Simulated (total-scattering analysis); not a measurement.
# Structure factor of a liquid mixture of pyridine and H₂O

The sample is a liquid mixture of pyridine and H₂O at 420 K, 738 atoms in a periodic box. The method: classical molecular dynamics, MMFF94 bonds, angles, torsions, charges and radii (Halgren, J. Comput. Chem. 17, 490 (1996)) in harmonic and 12-6 forms; SPC/E water (Berendsen, Grigera and Straatsma, J. Phys. Chem. 91, 6269 (1987)). The density is 0.99 g/cm³, the mean pressure 0.2 GPa at fixed volume. All curves are averages over 8.4 ps.

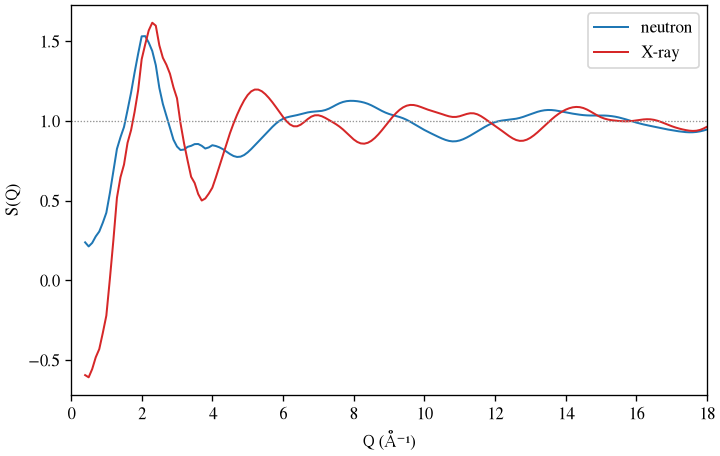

The X-ray curve is highest at Q = 2.33 Å⁻¹ (S ≈ 1.6), the neutron curve at 2.05 Å⁻¹ (S ≈ 1.5). The two differ because they weigh the pairs of atoms differently: O–O counts for 32 % with X-rays (at Q = 0, by the numbers of electrons) and 5 % with neutrons, H–H for 3 % and 39 %. For neutrons all hydrogen is taken as deuterium. A peak at 2.33 Å⁻¹, the first clear one of the X-ray curve, means a repeat length of 2π/2.33 = 2.70 Å. S(Q) may fall below zero in this (Faber–Ziman) form, because a smooth part from the difference between the atoms, ⟨f²⟩ − ⟨f⟩², is taken off first.

| pair (the largest shares) | share for X-rays at Q = 0 (%) | share for neutrons (%) |
| --- | --- | --- |
| H–H | 3.1 | 38.9 |
| O–O | 31.7 | 4.7 |
| O–H | 19.8 | 27.1 |
| C–O | 23.8 | 5.4 |
| C–H | 7.4 | 15.5 |
| N–O | 5.6 | 1.5 |

Measured cost: 1.9 min on 1 thread of Arm Neoverse V2, shared host (LAMMPS, dynamics of 48300 steps in all, H25C5NO10, 738 atoms).

[The MMFF94 radii named for the starting cell were scaled by 0.96; in molecules described by MMFF94, hydrogen bound to N, O or S took a small fixed 12-6 site in their place.]
